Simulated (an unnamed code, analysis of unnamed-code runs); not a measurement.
# Li9S3N (Pm-3m): the host for defect calculations, part 3 of 3

Aim: the runs on the perfect crystal Li9S3N (Pm-3m) that a defect calculation needs first.

unnamed code; plane-wave PAW DFT, PBEsol; single point of the host's primitive cell on a dense mesh (the session's first sound run).

So far: Starting point; Primitive cell on a dense mesh; Self-consistent run; Defect free supercell relaxed from its symmetric sites.

## 5. Defect free supercell relaxed from displaced atoms

This step: plane-wave PAW DFT, PBEsol; relaxation of the defect-free supercell from random displacements, a test of the host's stability (unnamed code).

pristine.rattled/input.yaml

```yaml
crystal:
  lattice:
    - [10.9094560367, 5.4547280184, 0.0]
    - [-5.4547280184, 5.4547280184, 0.0]
    - [0.0, 0.0, 10.9094560367]
  atoms:
    - { symbol: Li, position: [0.0, 0.2169627367, 0.3915186316] }
    - { symbol: Li, position: [0.3333333333, 0.8836294034, 0.3915186316] }
    - { symbol: Li, position: [0.6666666667, 0.55029607, 0.3915186316] }
    - { symbol: Li, position: [0.1446418244, 0.0723209122, 0.1084813684] }
    - { symbol: Li, position: [0.4779751577, 0.7389875789, 0.1084813684] }
    - { symbol: Li, position: [0.8113084911, 0.4056542455, 0.1084813684] }
    - { symbol: Li, position: [0.1886915089, 0.5943457545, 0.3915186316] }
    - { symbol: Li, position: [0.5220248423, 0.2610124211, 0.3915186316] }
    - { symbol: Li, position: [0.8553581756, 0.9276790878, 0.3915186316] }
    - { symbol: Li, position: [0.0, 0.7830372633, 0.1084813684] }
    - { symbol: Li, position: [0.3333333333, 0.44970393, 0.1084813684] }
    - { symbol: Li, position: [0.6666666667, 0.1163705966, 0.1084813684] }
    - { symbol: Li, position: [0.0, 0.2169627367, 0.1084813684] }
    - { symbol: Li, position: [0.3333333333, 0.8836294034, 0.1084813684] }
    - { symbol: Li, position: [0.6666666667, 0.55029607, 0.1084813684] }
    - { symbol: Li, position: [0.1886915089, 0.5943457545, 0.1084813684] }
    - { symbol: Li, position: [0.5220248423, 0.2610124211, 0.1084813684] }
    - { symbol: Li, position: [0.8553581756, 0.9276790878, 0.1084813684] }
    - { symbol: Li, position: [0.0, 0.5, 0.25] }
    - { symbol: Li, position: [0.3333333333, 0.1666666667, 0.25] }
    - { symbol: Li, position: [0.6666666667, 0.8333333333, 0.25] }
    - { symbol: Li, position: [0.0, 0.7830372633, 0.3915186316] }
    - { symbol: Li, position: [0.3333333333, 0.44970393, 0.3915186316] }
    - { symbol: Li, position: [0.6666666667, 0.1163705966, 0.3915186316] }
    - { symbol: Li, position: [0.1446418244, 0.0723209122, 0.3915186316] }
    - { symbol: Li, position: [0.4779751577, 0.7389875789, 0.3915186316] }
    - { symbol: Li, position: [0.8113084911, 0.4056542455, 0.3915186316] }
    - { symbol: S, position: [0.0, 0.5, 0.0] }
    - { symbol: S, position: [0.3333333333, 0.1666666667, 0.0] }
    - { symbol: S, position: [0.6666666667, 0.8333333333, 0.0] }
    - { symbol: S, position: [0.1666666667, 0.3333333333, 0.25] }
    - { symbol: S, position: [0.5, 0.0, 0.25] }
    - { symbol: S, position: [0.8333333333, 0.6666666667, 0.25] }
    - { symbol: S, position: [0.1666666667, 0.8333333333, 0.25] }
    - { symbol: S, position: [0.5, 0.5, 0.25] }
    - { symbol: S, position: [0.8333333333, 0.1666666667, 0.25] }
    - { symbol: "N", position: [0.0, 0.0, 0.0] }
    - { symbol: "N", position: [0.3333333333, 0.6666666667, 0.0] }
    - { symbol: "N", position: [0.6666666667, 0.3333333333, 0.0] }
    - { symbol: Li, position: [0.0, 0.2169627367, 0.8915186316] }
    - { symbol: Li, position: [0.3333333333, 0.8836294034, 0.8915186316] }
    - { symbol: Li, position: [0.6666666667, 0.55029607, 0.8915186316] }
    - { symbol: Li, position: [0.1446418244, 0.0723209122, 0.6084813684] }
    - { symbol: Li, position: [0.4779751577, 0.7389875789, 0.6084813684] }
    - { symbol: Li, position: [0.8113084911, 0.4056542455, 0.6084813684] }
    - { symbol: Li, position: [0.1886915089, 0.5943457545, 0.8915186316] }
    - { symbol: Li, position: [0.5220248423, 0.2610124211, 0.8915186316] }
    - { symbol: Li, position: [0.8553581756, 0.9276790878, 0.8915186316] }
    - { symbol: Li, position: [0.0, 0.7830372633, 0.6084813684] }
    - { symbol: Li, position: [0.3333333333, 0.44970393, 0.6084813684] }
    - { symbol: Li, position: [0.6666666667, 0.1163705966, 0.6084813684] }
    - { symbol: Li, position: [0.0, 0.2169627367, 0.6084813684] }
    - { symbol: Li, position: [0.3333333333, 0.8836294034, 0.6084813684] }
    - { symbol: Li, position: [0.6666666667, 0.55029607, 0.6084813684] }
    - { symbol: Li, position: [0.1886915089, 0.5943457545, 0.6084813684] }
    - { symbol: Li, position: [0.5220248423, 0.2610124211, 0.6084813684] }
    - { symbol: Li, position: [0.8553581756, 0.9276790878, 0.6084813684] }
    - { symbol: Li, position: [0.0, 0.5, 0.75] }
    - { symbol: Li, position: [0.3333333333, 0.1666666667, 0.75] }
    - { symbol: Li, position: [0.6666666667, 0.8333333333, 0.75] }
    - { symbol: Li, position: [0.0, 0.7830372633, 0.8915186316] }
    - { symbol: Li, position: [0.3333333333, 0.44970393, 0.8915186316] }
    - { symbol: Li, position: [0.6666666667, 0.1163705966, 0.8915186316] }
    - { symbol: Li, position: [0.1446418244, 0.0723209122, 0.8915186316] }
    - { symbol: Li, position: [0.4779751577, 0.7389875789, 0.8915186316] }
    - { symbol: Li, position: [0.8113084911, 0.4056542455, 0.8915186316] }
    - { symbol: S, position: [0.0, 0.5, 0.5] }
    - { symbol: S, position: [0.3333333333, 0.1666666667, 0.5] }
    - { symbol: S, position: [0.6666666667, 0.8333333333, 0.5] }
    - { symbol: S, position: [0.1666666667, 0.3333333333, 0.75] }
    - { symbol: S, position: [0.5, 0.0, 0.75] }
    - { symbol: S, position: [0.8333333333, 0.6666666667, 0.75] }
    - { symbol: S, position: [0.1666666667, 0.8333333333, 0.75] }
    - { symbol: S, position: [0.5, 0.5, 0.75] }
    - { symbol: S, position: [0.8333333333, 0.1666666667, 0.75] }
    - { symbol: "N", position: [0.0, 0.0, 0.5] }
    - { symbol: "N", position: [0.3333333333, 0.6666666667, 0.5] }
    - { symbol: "N", position: [0.6666666667, 0.3333333333, 0.5] }
basis:
  ecutwfc: 280
  xc_grid: 2
hamiltonian:
  xc: pbesol
kpoints:
  mp_grid: { grid: [1, 1, 1] }
scf:
  occupations: { method: fermi_dirac, width: 0.01 }
  max_iter: 80
output:
  forces: true
relax:
  f_tol: 0.01
  max_steps: 120
  random_displacement: { amplitude: 0.08, seed: 57 }
checkpoint:
  write: "../pristine.rattled.run"
  compress: false
  write_wavefunctions: false
  write_every: 100000
```

Launch:

```
> dft run input.yaml --threads 4 --pin off --max-ram 7536MiB --backend cpu --events-out ev --progress --plain --runs-dir out
```

Numbers of over 12 decimals in the logs are rounded to 6 here.

Output:

```text
[...]
Crystal: 78 atoms, lattice volume = 973.802 Å³
Basis set: ecut = 280 eV, 10397 PW (Γ), exchange–correlation on 144×90×120 points (8 copies of the dense FFT grid, shifted against one another)
Bands: 228, of which v1, the nominal top of the filled ones, is band 150 counted from 1 (149 counted from 0)
Symmetry: 1 space group operations
k-points: 1
[...]
SCF iter   1: F=—  HF=-29236.475803 eV  |F-HF|=—  |Δ(HF+E_count)|=         —  Δρ=8.85e-3  dr2=5.46e-1  ethr=1.77e-3  ⟨swp⟩=6.0  Hψ=973  notcnv=0  defer=60
[...]
SCF iter   6: F=-29236.317304 eV  HF=-29236.317305 eV  |F-HF|=1.49e-7  |Δ(HF+E_count)|=   6.84e-9  Δρ=5.77e-6  dr2=4.70e-7  ethr=8.33e-10  ⟨swp⟩=4.0  Hψ=533  notcnv=0
SCF 1 converged in 6 iterations: F = -29236.317304 eV  dr2 = 4.70e-7
[...]
relax step   1: F+E_penalty+E_count = -29236.31730448 eV  Δ(F+E_penalty+E_count) = +0.000e0 eV  max|allowed force component| = 7.087e-1 eV/Å  Δτ_max = 0.0000 Å  (6 SCF iters, dr2 threshold 2.50e-6 eV, accepted)
[...]
relax step   2: F+E_penalty+E_count = -29237.20370919 eV  Δ(F+E_penalty+E_count) = -8.864e-1 eV  max|allowed force component| = 3.647e-1 eV/Å  Δτ_max = 0.0939 Å  (6 SCF iters, dr2 threshold 3.14e-5 eV, accepted)
relax step   3: F+E_penalty+E_count = -29237.40688254 eV  Δ(F+E_penalty+E_count) = -2.032e-1 eV  max|allowed force component| = 5.091e-2 eV/Å  Δτ_max = 0.0858 Å  (6 SCF iters, dr2 threshold 8.31e-6 eV, accepted)
relax step   4: F+E_penalty+E_count = -29237.41348072 eV  Δ(F+E_penalty+E_count) = -6.598e-3 eV  max|allowed force component| = 1.354e-2 eV/Å  Δτ_max = 0.0119 Å  (6 SCF iters, dr2 threshold 1.62e-7 eV, accepted)
SCF iter   1: F=—  HF=-29237.416691 eV  |F-HF|=—  |Δ(HF+E_count)|=         —  Δρ=2.60e-4  dr2=7.82e-4  ethr=2.17e-6  ⟨swp⟩=3.0  Hψ=371  notcnv=0  defer=74
[...]
SCF iter   6: F=-29237.414396 eV  HF=-29237.414396 eV  |F-HF|=1.82e-11  |Δ(HF+E_count)|=   1.14e-9  Δρ=3.36e-7  dr2=9.65e-10  ethr=6.10e-12  ⟨swp⟩=1.0  Hψ=478  notcnv=0
SCF 5 converged in 6 iterations: F = -29237.414396 eV  dr2 = 9.65e-10
relax step   5: F+E_penalty+E_count = -29237.41439601 eV  Δ(F+E_penalty+E_count) = -9.153e-4 eV  max|allowed force component| = 8.158e-3 eV/Å  Δτ_max = 0.0089 Å  (6 SCF iters, accepted)
SCF converged after 6 iterations
Free energy (F): -29237.414396 eV
[...]
Internal energy: -29237.414396 eV  (E = F + TS)
E sigma→0 (E₀):  -29237.414396 eV
Fermi energy:    4.918246 eV
[...]
--- Forces (eV/Å), atoms counted from 1 ---
  atom   1  Li     0.00225289    -0.00412852     0.00182798
  atom   2  Li     0.00194317     0.00066737     0.00049281
  atom   3  Li     0.00292172    -0.00249879     0.00131313
  atom   4  Li    -0.00146609    -0.00562073     0.00042663
  atom   5  Li     0.00018575    -0.00039597    -0.00075938
  atom   6  Li    -0.00060029    -0.00391638    -0.00203495
  atom   7  Li    -0.00177192     0.00306602     0.00025287
  atom   8  Li    -0.00169714     0.00071371    -0.00237630
  atom   9  Li    -0.00024020     0.00192199     0.00064510
  atom  10  Li    -0.00102984    -0.00023691    -0.00173194
  atom  11  Li    -0.00093479     0.00463635     0.00041636
  atom  12  Li    -0.00189862     0.00211444     0.00245615
  atom  13  Li    -0.00075906     0.00225846    -0.00599082
  atom  14  Li    -0.00340004    -0.00007501     0.00403970
  atom  15  Li     0.00060797     0.00263320     0.00253654
  atom  16  Li    -0.00145386    -0.00230589    -0.00017199
  atom  17  Li    -0.00133905    -0.00344030     0.00114548
  atom  18  Li     0.00123185    -0.00051528     0.00360580
  atom  19  Li    -0.00153810    -0.00306482    -0.00102766
  atom  20  Li     0.00180256    -0.00074571     0.00073976
  atom  21  Li    -0.00218093    -0.00468011    -0.00180253
  atom  22  Li     0.00204863    -0.00202484    -0.00428552
  atom  23  Li     0.00310325    -0.00253823     0.00137117
  atom  24  Li     0.00261790    -0.00273296    -0.00304691
  atom  25  Li    -0.00089150     0.00027766     0.00248741
  atom  26  Li    -0.00041693     0.00228130    -0.00242303
  atom  27  Li    -0.00183052     0.00034403     0.00126092
  atom  28  S      0.00815795    -0.00212968    -0.00156691
  atom  29  S     -0.00024618     0.00330805     0.00383798
  atom  30  S     -0.00074166     0.00014329    -0.00138014
  atom  31  S      0.00166946     0.00349995    -0.00081001
  atom  32  S      0.00025921    -0.00006089    -0.00176373
  atom  33  S     -0.00553556     0.00270487     0.00230860
  atom  34  S      0.00425960     0.00418062     0.00058515
  atom  35  S     -0.00131936    -0.00044058    -0.00033314
  atom  36  S      0.00184064     0.00192676     0.00148140
  atom  37  N     -0.00364458     0.00416473    -0.00088688
  atom  38  N      0.00415330     0.00098788     0.00065261
  atom  39  N     -0.00128241    -0.00237740    -0.00069635
  atom  40  Li     0.00136760    -0.00349564    -0.00081345
[...]
atom  67  S      0.00143546     0.00323329     0.00183823
  atom  68  S     -0.00156871     0.00022593    -0.00296987
  atom  69  S      0.00381378    -0.00099371     0.00234769
  atom  70  S     -0.00384182    -0.00073192     0.00225267
  atom  71  S      0.00380527     0.00046551     0.00254972
  atom  72  S     -0.00754630     0.00465086    -0.00245499
  atom  73  S      0.00130869    -0.00258321    -0.00000209
  atom  74  S     -0.00056852     0.00138323     0.00040950
  atom  75  S      0.00555043    -0.00357707     0.00238843
  atom  76  N     -0.00115653     0.00012623     0.00091308
  atom  77  N      0.00005612    -0.00102698    -0.00177329
  atom  78  N     -0.00094670     0.00298324     0.00089793
  max |Σ_I F_I| component: 1.05e-4 eV/Å
--- Relaxed structure (5 steps of the walk, 5 accepted, 0 SCFs on fresh bases) ---
  F+E_penalty+E_count = -29237.41439601 eV   max|allowed force component| = 8.158e-3 eV/Å
  atoms:
    - { symbol: Li, position: [-0.000345, 0.217887, 0.393620] }
    - { symbol: Li, position: [0.332933, 0.884236, 0.393346] }
    - { symbol: Li, position: [0.666354, 0.551060, 0.393330] }
    - { symbol: Li, position: [0.144178, 0.072200, 0.109926] }
    - { symbol: Li, position: [0.477202, 0.738321, 0.110532] }
    - { symbol: Li, position: [0.810556, 0.405290, 0.110548] }
    - { symbol: Li, position: [0.188810, 0.594172, 0.391540] }
    - { symbol: Li, position: [0.522185, 0.260932, 0.391559] }
    - { symbol: Li, position: [0.855634, 0.927650, 0.391357] }
    - { symbol: Li, position: [-0.000175, 0.782274, 0.108668] }
    - { symbol: Li, position: [0.332913, 0.448216, 0.108035] }
    - { symbol: Li, position: [0.666385, 0.115062, 0.108010] }
    - { symbol: Li, position: [-0.000419, 0.217311, 0.108827] }
    - { symbol: Li, position: [0.333217, 0.884456, 0.107977] }
    - { symbol: Li, position: [0.666305, 0.551074, 0.108120] }
    - { symbol: Li, position: [0.189022, 0.594554, 0.110405] }
    - { symbol: Li, position: [0.522346, 0.261067, 0.110341] }
    - { symbol: Li, position: [0.855357, 0.927475, 0.109780] }
    - { symbol: Li, position: [5.270364715909137e-5, 0.500375, 0.250926] }
    - { symbol: Li, position: [0.333190, 0.166571, 0.250864] }
    - { symbol: Li, position: [0.666849, 0.833826, 0.251021] }
    - { symbol: Li, position: [-0.000258, 0.781918, 0.393819] }
    - { symbol: Li, position: [0.333026, 0.448650, 0.393370] }
    - { symbol: Li, position: [0.666357, 0.115379, 0.393588] }
    - { symbol: Li, position: [0.143821, 0.071893, 0.391205] }
    - { symbol: Li, position: [0.477227, 0.738481, 0.391462] }
    - { symbol: Li, position: [0.810584, 0.405155, 0.391321] }
    - { symbol: S, position: [-0.000308, 0.499886, 0.001148] }
    - { symbol: S, position: [0.333016, 0.166364, 0.000609] }
    - { symbol: S, position: [0.666386, 0.833123, 0.000707] }
    - { symbol: S, position: [0.166322, 0.333067, 0.250877] }
    - { symbol: S, position: [0.499692, -0.000230, 0.250860] }
    - { symbol: S, position: [0.833101, 0.666428, 0.250855] }
    - { symbol: S, position: [0.166324, 0.833126, 0.250864] }
    - { symbol: S, position: [0.499637, 0.499594, 0.250828] }
    - { symbol: S, position: [0.832837, 0.166105, 0.250858] }
    - { symbol: N, position: [-0.000281, -0.000247, 0.000843] }
    - { symbol: N, position: [0.332983, 0.666387, 0.000844] }
    - { symbol: N, position: [0.666431, 0.333166, 0.000879] }
    - { symbol: Li, position: [-0.000199, 0.218095, 0.893979] }
    - { symbol: Li, position: [0.332803, 0.884146, 0.893252] }
    - { symbol: Li, position: [0.666549, 0.551047, 0.893384] }
    - { symbol: Li, position: [0.144039, 0.071957, 0.610099] }
    - { symbol: Li, position: [0.477148, 0.738513, 0.610317] }
    - { symbol: Li, position: [0.810640, 0.405147, 0.610248] }
    - { symbol: Li, position: [0.188747, 0.593978, 0.891532] }
    - { symbol: Li, position: [0.522154, 0.261152, 0.891529] }
    - { symbol: Li, position: [0.855758, 0.927901, 0.890903] }
    - { symbol: Li, position: [-0.000295, 0.782004, 0.608478] }
    - { symbol: Li, position: [0.332980, 0.448352, 0.608153] }
    - { symbol: Li, position: [0.666357, 0.115030, 0.608295] }
    - { symbol: Li, position: [-0.000216, 0.217572, 0.608487] }
    - { symbol: Li, position: [0.333047, 0.884352, 0.608080] }
    - { symbol: Li, position: [0.666534, 0.551038, 0.608098] }
    - { symbol: Li, position: [0.188893, 0.594375, 0.610412] }
    - { symbol: Li, position: [0.522333, 0.261331, 0.610377] }
    - { symbol: Li, position: [0.855446, 0.927752, 0.610221] }
    - { symbol: Li, position: [-0.000173, 0.499825, 0.750977] }
    - { symbol: Li, position: [0.332951, 0.166360, 0.750903] }
    - { symbol: Li, position: [0.666185, 0.832775, 0.750964] }
    - { symbol: Li, position: [-0.000360, 0.781563, 0.894013] }
    - { symbol: Li, position: [0.333161, 0.448723, 0.893281] }
    - { symbol: Li, position: [0.666377, 0.115450, 0.893306] }
    - { symbol: Li, position: [0.143631, 0.071631, 0.890983] }
    - { symbol: Li, position: [0.477198, 0.738700, 0.891666] }
    - { symbol: Li, position: [0.810693, 0.405114, 0.891636] }
    - { symbol: S, position: [-0.000310, 0.499740, 0.500801] }
    - { symbol: S, position: [0.333062, 0.166431, 0.500885] }
    - { symbol: S, position: [0.666357, 0.833154, 0.500798] }
    - { symbol: S, position: [0.166435, 0.333084, 0.750850] }
    - { symbol: S, position: [0.499601, -0.000160, 0.750801] }
    - { symbol: S, position: [0.833164, 0.666240, 0.750913] }
    - { symbol: S, position: [0.166290, 0.832982, 0.750861] }
    - { symbol: S, position: [0.499813, 0.499952, 0.750829] }
    - { symbol: S, position: [0.833106, 0.166660, 0.750857] }
    - { symbol: N, position: [-0.000271, -0.000186, 0.500883] }
    - { symbol: N, position: [0.333008, 0.666394, 0.500864] }
    - { symbol: N, position: [0.666398, 0.333095, 0.500832] }
```

Run time: 9.7 s. Hardware: 4 threads of Arm Neoverse V2, shared host; peak memory 0.7 GiB; 35 s of CPU time.

Relaxation path:

```
step  energy less that of the first step (eV)  largest force component (eV/Å)
   1                                   0.0000                          0.7087
   2                                  -0.8864                          0.3647
   3                                  -1.0896                          0.0509
   4                                  -1.0962                          0.0135
   5                                  -1.0971                          0.0082
```

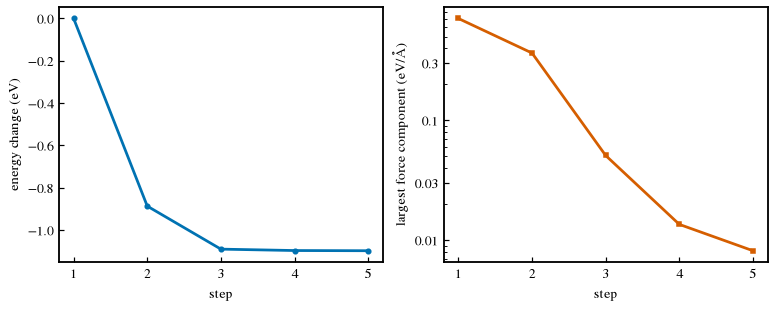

Energy and largest force along the relaxation.

The atoms that moved most (Å, from the sites as typed, ahead of the random displacement, the mean shift of all atoms taken out):

| atom | dx | dy | dz | length |
| --- | --- | --- | --- | --- |
| Li61 | 0.006 | -0.007 | 0.018 | 0.020 |
| Li40 | -0.006 | 0.008 | 0.017 | 0.020 |
| Li48 | 0.005 | 0.006 | -0.016 | 0.018 |
| Li64 | -0.005 | -0.007 | -0.015 | 0.017 |
| Li22 | 0.005 | -0.005 | 0.016 | 0.017 |
| Li11 | 0.005 | -0.008 | -0.014 | 0.017 |
| Li12 | 0.006 | -0.006 | -0.015 | 0.017 |
| Li14 | -0.004 | 0.007 | -0.015 | 0.017 |

The relaxation ends 14 meV an atom lower than the displaced start, with a largest force component of 0.0082 eV/Å.

## 6. What came out

| Item | Value |
| --- | --- |
| supercell relaxed in its symmetry less the displaced and relaxed one | 0.000 eV |
| energy an atom at the zone centre alone less that on the dense mesh | 0.037 eV |

**Reading.** Step 4: First to last step the energy falls by 0.015 eV; the largest move, 0.015 Å, is that of Li42 and 23 other atoms alike. Step 5: The energy fell by 1.097 eV from the randomly displaced start; against the sites as typed, Li61 ends farthest off, by 0.02 Å, once the mean shift is taken out. The displaced cell ends within 0.01 eV of the symmetric one relaxed in its symmetry, so no lower structure shows in this supercell. All at zero temperature.

[Logs are printed without paths, hosts, clocks, repeated set-up lines and the standing remarks that a program may print on its own settings, such as how far it seeks lower states.]

[Hosts, paths, dates, database ids (printed as entryN), source tags and the programs' standing remarks are cut or masked in the printed files.]

[Runs of the host that timed out are not shown.]

[For some hosts the program warned that the k-mesh of the response run may be too coarse for force constants and the static dielectric constant; such warnings are not always shown.]
